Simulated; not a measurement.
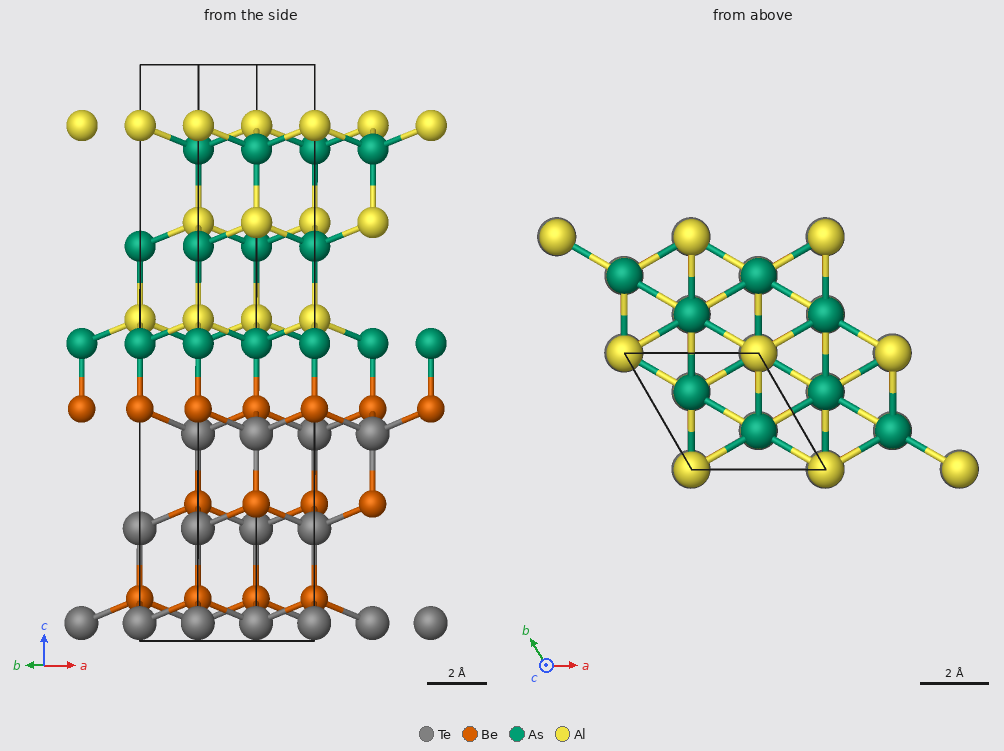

A ball-and-stick picture of a periodic stack of two materials, seen from the side and from above; the box is the simulation cell in a reduced setting, and 2×2 cells are drawn in the plane (a layer on the cell's face shows at both ends).

### What is joined to what, and on which faces?

BeTe (1 1 1) (F-43m, 6 atoms) and AlAs (1 1 1) (F-43m, 6 atoms).

### Give the in-plane cell and the period of the stack.

The in-plane vectors are 3.96 and 3.96 Å long, those of BeTe, to which AlAs is strained; the stack repeats after 19.6 Å.

The atoms and the stacking vector were relaxed with DFT PBEsol, scalar-relativistic, plane waves, PAW, the in-plane cell held. The two parents, named as they started, are listed structures, not always the stable forms, and thin layers can change their stacking on relaxation.

Run time: the PBEsol cell relaxation behind this (12 atoms in its input) took 5.3 min on one thread (processor not recorded). The program was a development build.
